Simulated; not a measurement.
# Run report: C2H3ClMg, single-point calculation

C2H3ClMg, computed with RKS wB97M-V/def2-TZVPP.

The geometry comes from this level: PBE0-D4/def2-TZVP.

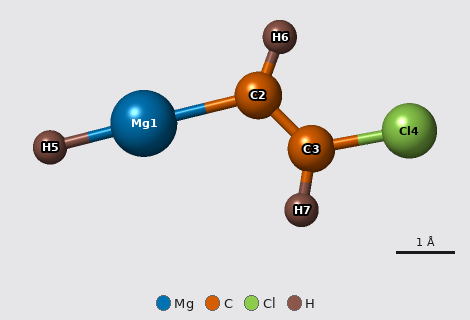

Fig. 1: The structure as given in the input (ball-and-stick view, seen on its broad side; atoms are numbered from 1 in the order of the input). Sticks mark near contacts.

**Input**
```yaml
crystal:
  periodic: [false, false, false]
  atoms:
    - {symbol: Mg, position_ang: [0.064398, 1.633828, -0.665940]}
    - {symbol: C, position_ang: [0.125445, -0.400122, -0.278284]}
    - {symbol: C, position_ang: [-0.174651, -0.884930, 0.918215]}
    - {symbol: Cl, position_ang: [-0.152667, -2.582404, 1.340057]}
    - {symbol: H, position_ang: [0.009316, 3.305225, -0.966316]}
    - {symbol: H, position_ang: [0.400660, -1.149126, -1.022473]}
    - {symbol: H, position_ang: [-0.470200, -0.302705, 1.785487]}
basis:
  gaussian: {orbitals: def2-TZVPP}
hamiltonian: {xc: {name: wB97M-V}}
```

Launch command:
```bash
dft run in.yaml --threads 2 --pin off --events-out ev --progress --plain --max-ram 4352MiB
```

**Log**
```
Functional definition: wB97M-V
  name "wB97M-V"
  cite "Mardirossian & Head-Gordon, J. Chem. Phys. 144, 214110 (2016) doi:10.1063/1.4952647"
  cite "Becke, J. Chem. Phys. 107, 8554 (1997) doi:10.1063/1.475007"
  cite "Vydrov & Van Voorhis, J. Chem. Phys. 133, 244103 (2010) doi:10.1063/1.3521275"
  # Of w^i u^j: cxij and so on, Table III.
  parameter omega = 0.3/bohr
  parameter cx = 0.15
  parameter cx01 = 1.007
  parameter cx10 = 0.259
  parameter css00 = 0.443
  parameter css04 = -1.437
  parameter css10 = -4.535
  parameter css20 = -3.390
  parameter css43 = 4.278
  parameter cos00 = 1.000
  parameter cos10 = 1.358
  parameter cos20 = 2.924
  parameter cos21 = -8.812
  parameter cos60 = -1.390
  parameter cos61 = 9.142
  parameter b = 6.0
  parameter c = 0.01
  gx(w, u) = 1 - cx + cx01*u + cx10*w
  gss(w, u) = css00 + css04*u^4 + css10*w + css20*w^2 + css43*w^4*u^3
  gos(w, u) = cos00 + cos10*w + (cos20 + cos21*u)*w^2 + (cos60 + cos61*u)*w^6
  exchange = spin_sum(e_x_unif_sr(omega)*gx(b97_w, b97_u_x)) + cx*exact_x_sr(omega) + exact_x_lr(omega)
  correlation = spin_sum(e_c_pw_mod_same_spin*gss(b97_w, b97_u_same))
      + integral(e_c_pw_mod_opposite_spin*gos(b97_w_opposite, b97_u_opposite)) + vv10(b, c)
1135 factors; their error is unknown
256 factors; integrals over basis functions are off by at most 3.4e-5 eV
mean field evaluation 1: about -20083.9976 eV, gradient 4.0e1 eV
mean field evaluation 2: about -20084.9338 eV, gradient 3.4e1 eV
mean field evaluation 4: about -20087.8176 eV, gradient 1.6e0 eV
mean field evaluation 8: about -20087.8317 eV, gradient 4.2e-2 eV
mean field evaluation 16: about -20087.8556 eV, gradient 4.1e-5 eV
mean field -20087.85561291 eV, -738.2150777367 hartree, gradient 4.2e-5 eV, S^2 0.000000; 0 other end points of the search recorded, 0 dependent functions left out
reference -20087.85567312 eV, -738.2150799494 hartree; 22, 22 occupied and 156, 156 virtual orbitals, 1135 factors
Total energy: -20087.85567312 eV, -738.2150799494 hartree
```

**Results in brief**

- outcome: converged
- total energy: −20087.8557 eV
- SCF solution under orbital rotations: stable
- hardware: 2 threads of Arm Neoverse V1, 23 GiB of memory available, shared host
- wall time: 9.5 s (CPU time 19 s)
- peak memory: 0.39 GiB
